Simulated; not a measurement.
# SiAsH3 (triplet): PBE, r2SCAN, PBE0, B3LYP, wB97M-V, B2PLYP over vertical spin and charge gaps, cc-pVTZ

How well do these functionals follow the top wave-function level for SiAsH3 (triplet) over vertical spin and charge gaps?

The runs use an electronic-structure code, Gaussian basis; cc-pVTZ, all electrons in the functionals, frozen cores in the correlation of double hybrids and RPA.

Plan: PBE, r2SCAN, PBE0, B3LYP, wB97M-V, B2PLYP, at charge 0, triplet; charge 0, singlet; charge 0, quintet; charge 1, doublet; charge 1, quartet.

7 further runs of the same task are left out: 1 for a known fault of the program, 6 set aside as unsound or not needed.

**1. The system**

The geometry is a PBE0/def2-TZVP stationary point (not a proven minimum). No spin-orbit coupling is included. The filled d shell of As may be among the frozen orbitals whatever the setting's name suggests; the logs give the count.

5 atoms, charge 0, spin multiplicity 3.

Atoms are counted from 1 here; the program's logs count them from 0.

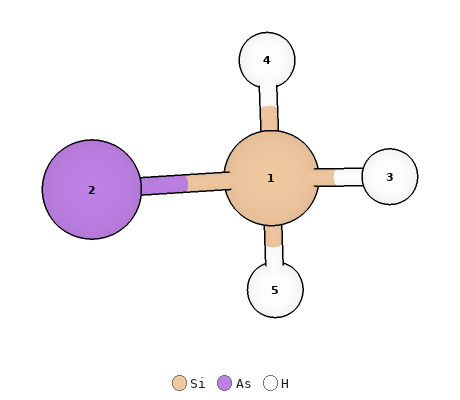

The structure; silicon light orange, arsenic purple, hydrogen white; atoms are numbered from 1 in the order of the file.

No dispersion term is added; wB97M-V holds VV10 nonlocal correlation. B3LYP takes the VWN-RPA correlation.

The geometry shown and the zero of energy belong to the point charge 0, triplet. The yardstick, UCCSDT(Q), and other wave-function levels (R restricted, U unrestricted, valence and pair active spaces) come from earlier runs.

**2. PBE, charge 0, triplet**

in.yaml

```yaml
crystal:
  periodic: [false, false, false]
  atoms:
    - {symbol: Si, position_ang: [-1.650542, -0.011519, 0.004128]}
    - {symbol: As, position_ang: [0.706158, 0.004928, -0.001766]}
    - {symbol: H, position_ang: [-2.175948, 1.381149, 0.007507]}
    - {symbol: H, position_ang: [-2.158302, -0.715039, 1.213602]}
    - {symbol: H, position_ang: [-2.164376, -0.711463, -1.204855]}
basis:
  gaussian: {orbitals: cc-pVTZ}
magnetization: {spin_polarized: true, initial_magnetization: 2}
hamiltonian: {xc: {name: PBE}}
output: {orbitals: {seedname: orbitals}}
```

The run is started by

```console
$ dft run in.yaml --threads 2 --pin off --events-out ev --progress --plain --max-ram 24576MiB --backend cuda --devices 0, --max-vram 18GiB
```

What it wrote, shortened:

```text
Functional definition: PBE
  name "PBE"
  cite "Perdew, Burke & Ernzerhof, Phys. Rev. Lett. 77, 3865 (1996) doi:10.1103/PhysRevLett.77.3865"
  parent pbe
[...]
826 factors; their error is unknown
[...]
mean field -68754.60200388 eV, -2526.6850200995 hartree, gradient 2.2e-5 eV, S^2 2.004469; 0 other end points of the search recorded, 0 dependent functions left out
reference -68754.60204030 eV, -2526.6850214379 hartree; 26, 24 occupied and 93, 95 virtual orbitals, 826 factors
Total energy: -68754.60204030 eV, -2526.6850214379 hartree
```

Run time: 6.5 s. Hardware: 1 × H100 (card shared with other runs) with 2 threads of AMD EPYC 7R13, shared host; peak host memory 0.77 GiB.

From the report: ⟨S²⟩ of the determinant 2.004 (pure triplet: 2.00).

**3. PBE, charge 0, singlet**

Edit in.yaml of step 2 so:

```diff
@@ -10,3 +10,3 @@
   gaussian: {orbitals: cc-pVTZ}
-magnetization: {spin_polarized: true, initial_magnetization: 2}
+magnetization: {spin_polarized: true, initial_magnetization: 0}
 hamiltonian: {xc: {name: PBE}}
```

The run is started by

```console
$ dft run in.yaml --threads 1 --pin off --events-out ev --progress --plain --max-ram 4096MiB --backend cpu
```

What it wrote, shortened:

```text
Functional definition: PBE
  name "PBE"
  cite "Perdew, Burke & Ernzerhof, Phys. Rev. Lett. 77, 3865 (1996) doi:10.1103/PhysRevLett.77.3865"
  parent pbe
[...]
826 factors; their error is unknown
[...]
mean field -68754.29212374 eV, -2526.6736322145 hartree, gradient 1.9e-6 eV, S^2 1.005563; 10 other end points of the search recorded, 0 dependent functions left out
reference -68754.29215917 eV, -2526.6736335166 hartree; 25, 25 occupied and 94, 94 virtual orbitals, 826 factors
Total energy: -68754.29215917 eV, -2526.6736335166 hartree
```

It took 27 s on 1 thread of AMD EPYC 7R13, shared host; peak memory 0.28 GiB.

From the report: ⟨S²⟩ of the determinant 1.006 (pure singlet: 0.00). The determinant is far from a pure spin state, so its energy mixes those of several spin states (harmless only where they are near-degenerate, as at dissociation).

From charge 0, triplet: +29.9 kJ/mol.

**4. PBE, charge 0, quintet**

Edit in.yaml of step 3 so:

```diff
@@ -10,3 +10,3 @@
   gaussian: {orbitals: cc-pVTZ}
-magnetization: {spin_polarized: true, initial_magnetization: 0}
+magnetization: {spin_polarized: true, initial_magnetization: 4}
 hamiltonian: {xc: {name: PBE}}
```

The run is started by

```console
$ dft run in.yaml --threads 2 --pin off --events-out ev --progress --plain --max-ram 24576MiB --backend cuda --devices 0, --max-vram 18GiB
```

What it wrote, shortened:

```text
Functional definition: PBE
  name "PBE"
  cite "Perdew, Burke & Ernzerhof, Phys. Rev. Lett. 77, 3865 (1996) doi:10.1103/PhysRevLett.77.3865"
  parent pbe
[...]
826 factors; their error is unknown
[...]
mean field -68749.15098234 eV, -2526.4846987528 hartree, gradient 8.5e-6 eV, S^2 6.002551; 4 other end points of the search recorded, 0 dependent functions left out
reference -68749.15101985 eV, -2526.4847001313 hartree; 27, 23 occupied and 92, 96 virtual orbitals, 826 factors
Total energy: -68749.15101985 eV, -2526.4847001313 hartree
```

It took 3 s on 1 × H100 (card shared with other runs) with 2 threads of AMD EPYC 7R13, shared host; peak host memory 0.77 GiB.

From the report: ⟨S²⟩ of the determinant 6.003 (pure quintet: 6.00).

From charge 0, triplet: +525.9 kJ/mol.

**5. PBE, charge 1, doublet**

Edit in.yaml of step 4 so:

```diff
@@ -10,3 +10,4 @@
   gaussian: {orbitals: cc-pVTZ}
-magnetization: {spin_polarized: true, initial_magnetization: 4}
+total_charge: 1
+magnetization: {spin_polarized: true, initial_magnetization: 1}
 hamiltonian: {xc: {name: PBE}}
```

Same command.

What it wrote, shortened:

```text
Functional definition: PBE
  name "PBE"
  cite "Perdew, Burke & Ernzerhof, Phys. Rev. Lett. 77, 3865 (1996) doi:10.1103/PhysRevLett.77.3865"
  parent pbe
[...]
826 factors; their error is unknown
[...]
mean field -68745.49622291 eV, -2526.3503888209 hartree, gradient 2.1e-6 eV, S^2 0.755608; 13 other end points of the search recorded, 0 dependent functions left out
reference -68745.49625993 eV, -2526.3503901813 hartree; 25, 24 occupied and 94, 95 virtual orbitals, 826 factors
Total energy: -68745.49625993 eV, -2526.3503901813 hartree
```

Wall time 7 s (1 × H100 (card shared with other runs) with 2 threads of AMD EPYC 7R13, shared host); peak host memory 0.78 GiB.

From the report: ⟨S²⟩ of the determinant 0.756 (pure doublet: 0.75).

From charge 0, triplet: +878.6 kJ/mol.

**6. PBE, charge 1, quartet**

Edit in.yaml of step 5 so:

```diff
@@ -11,3 +11,3 @@
 total_charge: 1
-magnetization: {spin_polarized: true, initial_magnetization: 1}
+magnetization: {spin_polarized: true, initial_magnetization: 3}
 hamiltonian: {xc: {name: PBE}}
```

Same command.

What it wrote, shortened:

```text
Functional definition: PBE
  name "PBE"
  cite "Perdew, Burke & Ernzerhof, Phys. Rev. Lett. 77, 3865 (1996) doi:10.1103/PhysRevLett.77.3865"
  parent pbe
[...]
826 factors; their error is unknown
[...]
mean field -68744.80927864 eV, -2526.3251440848 hartree, gradient 5.0e-5 eV, S^2 3.751797; 4 other end points of the search recorded, 0 dependent functions left out
reference -68744.80931746 eV, -2526.3251455112 hartree; 26, 23 occupied and 93, 96 virtual orbitals, 826 factors
Total energy: -68744.80931746 eV, -2526.3251455112 hartree
```

It took 3.6 s on 1 × H100 (card shared with other runs) with 2 threads of AMD EPYC 7R13, shared host; peak host memory 0.77 GiB.

From the report: ⟨S²⟩ of the determinant 3.752 (pure quartet: 3.75).

From charge 0, triplet: +944.9 kJ/mol.

**7. r2SCAN, charge 0, triplet**

Edit in.yaml of step 6 so:

```diff
@@ -10,5 +10,4 @@
   gaussian: {orbitals: cc-pVTZ}
-total_charge: 1
-magnetization: {spin_polarized: true, initial_magnetization: 3}
-hamiltonian: {xc: {name: PBE}}
-output: {orbitals: {seedname: orbitals}}
+magnetization: {spin_polarized: true, initial_magnetization: 2}
+hamiltonian: {xc: {name: r2SCAN}}
+output: {forces: true}
```

The command is unchanged.

What it wrote:

```text
Functional definition: r2SCAN
  name "r2SCAN"
  cite "Furness, Kaplan, Ning, Perdew & Sun, J. Phys. Chem. Lett. 11, 8208 (2020) doi:10.1021/acs.jpclett.0c02405"
  cite "Furness, Kaplan, Ning, Perdew & Sun, J. Phys. Chem. Lett. 11, 9248 (2020) doi:10.1021/acs.jpclett.0c03077"
  parent r2scan
  parameter k0 = 0.174
  parameter k1 = 0.065
  parameter a1 = 4.9479
  exchange = r2scan_x(k0 = k0, k1 = k1, a1 = a1)
  correlation = r2scan_c
826 factors; their error is unknown
mean field evaluation 1: about -68766.2154 eV, gradient 1.1e1 eV
mean field evaluation 2: about -68766.1703 eV, gradient 1.1e1 eV
mean field evaluation 4: about -68767.1127 eV, gradient 4.7e-1 eV
mean field evaluation 8: about -68767.0823 eV, gradient 9.7e-2 eV
mean field evaluation 16: about -68767.0824 eV, gradient 2.7e-5 eV
mean field -68767.08237051 eV, -2527.1436651138 hartree, gradient 2.7e-5 eV, S^2 2.008626; 0 other end points of the search recorded, 0 dependent functions left out
the calculation of the forces begins
reference -68767.08238306 eV, -2527.1436655749 hartree; 26, 24 occupied and 93, 95 virtual orbitals, 826 factors
Total energy: -68767.08238306 eV, -2527.1436655749 hartree
Atom 0 at    -1.650542    -0.011519     0.004128 Å, force     0.030761     0.000131    -0.000077 eV/Å
Atom 1 at     0.706158     0.004928    -0.001766 Å, force     0.018557     0.000137    -0.000046 eV/Å
Atom 2 at    -2.175948     1.381149     0.007507 Å, force    -0.016596     0.020774     0.000072 eV/Å
Atom 3 at    -2.158302    -0.715039     1.213602 Å, force    -0.016316    -0.010548     0.018096 eV/Å
Atom 4 at    -2.164376    -0.711463    -1.204855 Å, force    -0.016406    -0.010494    -0.018045 eV/Å
Dipole moment:    -0.071843    -0.000501     0.000180 e Å
```

Wall time 4.9 s (1 × H100 (card shared with other runs) with 2 threads of AMD EPYC 7R13, shared host); peak host memory 0.79 GiB.

From the report: ⟨S²⟩ of the determinant 2.009 (pure triplet: 2.00).

**8. r2SCAN, charge 0, singlet**

Edit in.yaml of step 7 so:

```diff
@@ -10,4 +10,3 @@
   gaussian: {orbitals: cc-pVTZ}
-magnetization: {spin_polarized: true, initial_magnetization: 2}
+magnetization: {spin_polarized: true, initial_magnetization: 0}
 hamiltonian: {xc: {name: r2SCAN}}
-output: {forces: true}
```

The run is started by

```console
$ dft run in.yaml --threads 1 --pin off --events-out ev --progress --plain --max-ram 4096MiB --backend cpu
```

What it wrote, shortened:

```text
Functional definition: r2SCAN
  name "r2SCAN"
  cite "Furness, Kaplan, Ning, Perdew & Sun, J. Phys. Chem. Lett. 11, 8208 (2020) doi:10.1021/acs.jpclett.0c02405"
  cite "Furness, Kaplan, Ning, Perdew & Sun, J. Phys. Chem. Lett. 11, 9248 (2020) doi:10.1021/acs.jpclett.0c03077"
  parent r2scan
[...]
826 factors; their error is unknown
[...]
mean field -68766.79536904 eV, -2527.1331180042 hartree, gradient 2.7e-7 eV, S^2 1.012131; 9 other end points of the search recorded, 0 dependent functions left out
reference -68766.79538142 eV, -2527.1331184592 hartree; 25, 25 occupied and 94, 94 virtual orbitals, 826 factors
Total energy: -68766.79538142 eV, -2527.1331184592 hartree
```

Wall time 2.4 min (1 thread of AMD EPYC 7R13, shared host); peak memory 0.33 GiB.

From the report: ⟨S²⟩ of the determinant 1.012 (pure singlet: 0.00). The determinant is far from a pure spin state, so its energy mixes those of several spin states (harmless only where they are near-degenerate, as at dissociation).

From charge 0, triplet: +27.7 kJ/mol.

**9. r2SCAN, charge 0, quintet**

Edit in.yaml of step 8 so:

```diff
@@ -10,3 +10,4 @@
   gaussian: {orbitals: cc-pVTZ}
-magnetization: {spin_polarized: true, initial_magnetization: 0}
+magnetization: {spin_polarized: true, initial_magnetization: 4}
 hamiltonian: {xc: {name: r2SCAN}}
+output: {forces: true}
```

The run is started by

```console
$ dft run in.yaml --threads 2 --pin off --events-out ev --progress --plain --max-ram 24576MiB --backend cuda --devices 0, --max-vram 18GiB
```

What it wrote:

```text
Functional definition: r2SCAN
  name "r2SCAN"
  cite "Furness, Kaplan, Ning, Perdew & Sun, J. Phys. Chem. Lett. 11, 8208 (2020) doi:10.1021/acs.jpclett.0c02405"
  cite "Furness, Kaplan, Ning, Perdew & Sun, J. Phys. Chem. Lett. 11, 9248 (2020) doi:10.1021/acs.jpclett.0c03077"
  parent r2scan
  parameter k0 = 0.174
  parameter k1 = 0.065
  parameter a1 = 4.9479
  exchange = r2scan_x(k0 = k0, k1 = k1, a1 = a1)
  correlation = r2scan_c
826 factors; their error is unknown
mean field evaluation 1: about -68759.8554 eV, gradient 1.4e1 eV
mean field evaluation 2: about -68756.5526 eV, gradient 2.4e1 eV
mean field evaluation 4: about -68761.4942 eV, gradient 1.7e0 eV
mean field evaluation 8: about -68761.5117 eV, gradient 5.0e-2 eV
mean field evaluation 16: about -68761.4827 eV, gradient 2.7e-4 eV
mean field -68761.48266335 eV, -2526.9378796710 hartree, gradient 7.7e-5 eV, S^2 6.004977; 0 other end points of the search recorded, 0 dependent functions left out
the calculation of the forces begins
reference -68761.48267628 eV, -2526.9378801463 hartree; 27, 23 occupied and 92, 96 virtual orbitals, 826 factors
Total energy: -68761.48267628 eV, -2526.9378801463 hartree
Atom 0 at    -1.650542    -0.011519     0.004128 Å, force    -5.840036    -0.040575     0.014607 eV/Å
Atom 1 at     0.706158     0.004928    -0.001766 Å, force     5.394701     0.037469    -0.013493 eV/Å
Atom 2 at    -2.175948     1.381149     0.007507 Å, force     0.147031     0.174545    -0.000111 eV/Å
Atom 3 at    -2.158302    -0.715039     1.213602 Å, force     0.149529    -0.085941     0.149775 eV/Å
Atom 4 at    -2.164376    -0.711463    -1.204855 Å, force     0.148774    -0.085497    -0.150778 eV/Å
Dipole moment:     0.247695     0.001723    -0.000620 e Å
```

It took 4.1 s on 1 × H100 (card shared with other runs) with 2 threads of AMD EPYC 7R13, shared host; peak host memory 0.79 GiB.

From the report: ⟨S²⟩ of the determinant 6.005 (pure quintet: 6.00).

From charge 0, triplet: +540.3 kJ/mol.

**10. r2SCAN, charge 1, doublet**

Edit in.yaml of step 9 so:

```diff
@@ -10,4 +10,4 @@
   gaussian: {orbitals: cc-pVTZ}
-magnetization: {spin_polarized: true, initial_magnetization: 4}
+total_charge: 1
+magnetization: {spin_polarized: true, initial_magnetization: 1}
 hamiltonian: {xc: {name: r2SCAN}}
-output: {forces: true}
```

Launched as before.

What it wrote, shortened:

```text
Functional definition: r2SCAN
  name "r2SCAN"
  cite "Furness, Kaplan, Ning, Perdew & Sun, J. Phys. Chem. Lett. 11, 8208 (2020) doi:10.1021/acs.jpclett.0c02405"
  cite "Furness, Kaplan, Ning, Perdew & Sun, J. Phys. Chem. Lett. 11, 9248 (2020) doi:10.1021/acs.jpclett.0c03077"
  parent r2scan
[...]
826 factors; their error is unknown
[...]
mean field -68757.70130567 eV, -2526.7989173395 hartree, gradient 8.5e-6 eV, S^2 0.883976; 11 other end points of the search recorded, 0 dependent functions left out
reference -68757.70131899 eV, -2526.7989178289 hartree; 25, 24 occupied and 94, 95 virtual orbitals, 826 factors
Total energy: -68757.70131899 eV, -2526.7989178289 hartree
```

Wall time 10 s (1 × H100 (card shared with other runs) with 2 threads of AMD EPYC 7R13, shared host); peak host memory 0.82 GiB.

From the report: ⟨S²⟩ of the determinant 0.884 (pure doublet: 0.75).

From charge 0, triplet: +905.1 kJ/mol.

**11. r2SCAN, charge 1, quartet**

Edit in.yaml of step 10 so:

```diff
@@ -11,3 +11,3 @@
 total_charge: 1
-magnetization: {spin_polarized: true, initial_magnetization: 1}
+magnetization: {spin_polarized: true, initial_magnetization: 3}
 hamiltonian: {xc: {name: r2SCAN}}
```

Launched as before.

What it wrote, shortened:

```text
Functional definition: r2SCAN
  name "r2SCAN"
  cite "Furness, Kaplan, Ning, Perdew & Sun, J. Phys. Chem. Lett. 11, 8208 (2020) doi:10.1021/acs.jpclett.0c02405"
  cite "Furness, Kaplan, Ning, Perdew & Sun, J. Phys. Chem. Lett. 11, 9248 (2020) doi:10.1021/acs.jpclett.0c03077"
  parent r2scan
[...]
826 factors; their error is unknown
[...]
mean field -68757.19393559 eV, -2526.7802718328 hartree, gradient 3.5e-5 eV, S^2 3.753878; 0 other end points of the search recorded, 0 dependent functions left out
reference -68757.19394922 eV, -2526.7802723337 hartree; 26, 23 occupied and 93, 96 virtual orbitals, 826 factors
Total energy: -68757.19394922 eV, -2526.7802723337 hartree
```

It took 2.6 s on 1 × H100 (card shared with other runs) with 2 threads of AMD EPYC 7R13, shared host; peak host memory 0.79 GiB.

From the report: ⟨S²⟩ of the determinant 3.754 (pure quartet: 3.75).

From charge 0, triplet: +954.1 kJ/mol.

**12. PBE0, charge 0, triplet**

Edit in.yaml of step 11 so:

```diff
@@ -10,4 +10,4 @@
   gaussian: {orbitals: cc-pVTZ}
-total_charge: 1
-magnetization: {spin_polarized: true, initial_magnetization: 3}
-hamiltonian: {xc: {name: r2SCAN}}
+magnetization: {spin_polarized: true, initial_magnetization: 2}
+hamiltonian: {xc: {name: PBE0}}
+output: {forces: true, orbitals: {seedname: orbitals}}
```

Same command.

What it wrote, shortened:

```text
Functional definition: PBE0
  name "PBE0"
  cite "Adamo & Barone, J. Chem. Phys. 110, 6158 (1999) doi:10.1063/1.478522"
  cite "Perdew, Burke & Ernzerhof, Phys. Rev. Lett. 77, 3865 (1996) doi:10.1103/PhysRevLett.77.3865"
  parent pbe
[...]
888 factors; their error is unknown
[...]
mean field -68757.31733629 eV, -2526.7848067249 hartree, gradient 2.8e-5 eV, S^2 2.006167; 0 other end points of the search recorded, 0 dependent functions left out
[...]
Atom 1 at     0.706158     0.004928    -0.001766 Å, force     0.054369     0.000373    -0.000136 eV/Å
Atom 2 at    -2.175948     1.381149     0.007507 Å, force    -0.016181     0.042445     0.000103 eV/Å
Atom 3 at    -2.158302    -0.715039     1.213602 Å, force    -0.015641    -0.021456     0.036875 eV/Å
Atom 4 at    -2.164376    -0.711463    -1.204855 Å, force    -0.015826    -0.021346    -0.036859 eV/Å
Dipole moment:    -0.060819    -0.000424     0.000152 e Å
```

Run time: 7.5 s. Hardware: 1 × H100 (card shared with other runs) with 2 threads of AMD EPYC 7R13, shared host; peak host memory 0.79 GiB.

From the report: ⟨S²⟩ of the determinant 2.006 (pure triplet: 2.00).

**13. PBE0, charge 0, singlet**

Edit in.yaml of step 12 so:

```diff
@@ -10,4 +10,4 @@
   gaussian: {orbitals: cc-pVTZ}
-magnetization: {spin_polarized: true, initial_magnetization: 2}
+magnetization: {spin_polarized: true, initial_magnetization: 0}
 hamiltonian: {xc: {name: PBE0}}
-output: {forces: true, orbitals: {seedname: orbitals}}
+output: {orbitals: {seedname: orbitals}}
```

The run is started by

```console
$ dft run in.yaml --threads 1 --pin off --events-out ev --progress --plain --max-ram 4096MiB --backend cpu
```

What it wrote, shortened:

```text
Functional definition: PBE0
  name "PBE0"
  cite "Adamo & Barone, J. Chem. Phys. 110, 6158 (1999) doi:10.1063/1.478522"
  cite "Perdew, Burke & Ernzerhof, Phys. Rev. Lett. 77, 3865 (1996) doi:10.1103/PhysRevLett.77.3865"
  parent pbe
[...]
888 factors; their error is unknown
[...]
mean field -68756.98883754 eV, -2526.7727346187 hartree, gradient 1.2e-6 eV, S^2 1.008826; 7 other end points of the search recorded, 0 dependent functions left out
reference -68756.98886432 eV, -2526.7727356029 hartree; 25, 25 occupied and 94, 94 virtual orbitals, 888 factors
Total energy: -68756.98886432 eV, -2526.7727356029 hartree
```

Run time: 37 s. Hardware: 1 thread of AMD EPYC 7R13, shared host; peak memory 0.46 GiB.

From the report: ⟨S²⟩ of the determinant 1.009 (pure singlet: 0.00). The determinant is far from a pure spin state, so its energy mixes those of several spin states (harmless only where they are near-degenerate, as at dissociation).

From charge 0, triplet: +31.7 kJ/mol.

**14. PBE0, charge 0, quintet**

Edit in.yaml of step 13 so:

```diff
@@ -10,4 +10,4 @@
   gaussian: {orbitals: cc-pVTZ}
-magnetization: {spin_polarized: true, initial_magnetization: 0}
+magnetization: {spin_polarized: true, initial_magnetization: 4}
 hamiltonian: {xc: {name: PBE0}}
-output: {orbitals: {seedname: orbitals}}
+output: {forces: true, orbitals: {seedname: orbitals}}
```

The run is started by

```console
$ dft run in.yaml --threads 2 --pin off --events-out ev --progress --plain --max-ram 24576MiB --backend cuda --devices 0, --max-vram 18GiB
```

What it wrote, shortened:

```text
Functional definition: PBE0
  name "PBE0"
  cite "Adamo & Barone, J. Chem. Phys. 110, 6158 (1999) doi:10.1063/1.478522"
  cite "Perdew, Burke & Ernzerhof, Phys. Rev. Lett. 77, 3865 (1996) doi:10.1103/PhysRevLett.77.3865"
  parent pbe
[...]
888 factors; their error is unknown
[...]
mean field -68751.75576965 eV, -2526.5804229209 hartree, gradient 7.9e-5 eV, S^2 6.002955; 2 other end points of the search recorded, 0 dependent functions left out
[...]
Atom 1 at     0.706158     0.004928    -0.001766 Å, force     5.476690     0.038137    -0.013698 eV/Å
Atom 2 at    -2.175948     1.381149     0.007507 Å, force     0.103126     0.201535     0.000039 eV/Å
Atom 3 at    -2.158302    -0.715039     1.213602 Å, force     0.105810    -0.099922     0.173463 eV/Å
Atom 4 at    -2.164376    -0.711463    -1.204855 Å, force     0.104937    -0.099408    -0.174287 eV/Å
Dipole moment:     0.226563     0.001584    -0.000567 e Å
```

It took 2.3 s on 1 × H100 (card shared with other runs) with 2 threads of AMD EPYC 7R13, shared host; peak host memory 0.79 GiB.

From the report: ⟨S²⟩ of the determinant 6.003 (pure quintet: 6.00).

From charge 0, triplet: +536.6 kJ/mol.

**15. PBE0, charge 1, doublet**

Edit in.yaml of step 14 so:

```diff
@@ -10,4 +10,5 @@
   gaussian: {orbitals: cc-pVTZ}
-magnetization: {spin_polarized: true, initial_magnetization: 4}
+total_charge: 1
+magnetization: {spin_polarized: true, initial_magnetization: 1}
 hamiltonian: {xc: {name: PBE0}}
-output: {forces: true, orbitals: {seedname: orbitals}}
+output: {orbitals: {seedname: orbitals}}
```

Launched as before.

What it wrote, shortened:

```text
Functional definition: PBE0
  name "PBE0"
  cite "Adamo & Barone, J. Chem. Phys. 110, 6158 (1999) doi:10.1063/1.478522"
  cite "Perdew, Burke & Ernzerhof, Phys. Rev. Lett. 77, 3865 (1996) doi:10.1103/PhysRevLett.77.3865"
  parent pbe
[...]
888 factors; their error is unknown
[...]
mean field -68748.02132822 eV, -2526.4431847295 hartree, gradient 9.7e-6 eV, S^2 0.758494; 3 other end points of the search recorded, 0 dependent functions left out
reference -68748.02135613 eV, -2526.4431857552 hartree; 25, 24 occupied and 94, 95 virtual orbitals, 888 factors
Total energy: -68748.02135613 eV, -2526.4431857552 hartree
```

Run time: 4.5 s. Hardware: 1 × H100 (card shared with other runs) with 2 threads of AMD EPYC 7R13, shared host; peak host memory 0.79 GiB.

From the report: ⟨S²⟩ of the determinant 0.758 (pure doublet: 0.75).

From charge 0, triplet: +896.9 kJ/mol.

[end of part 1 of 3]
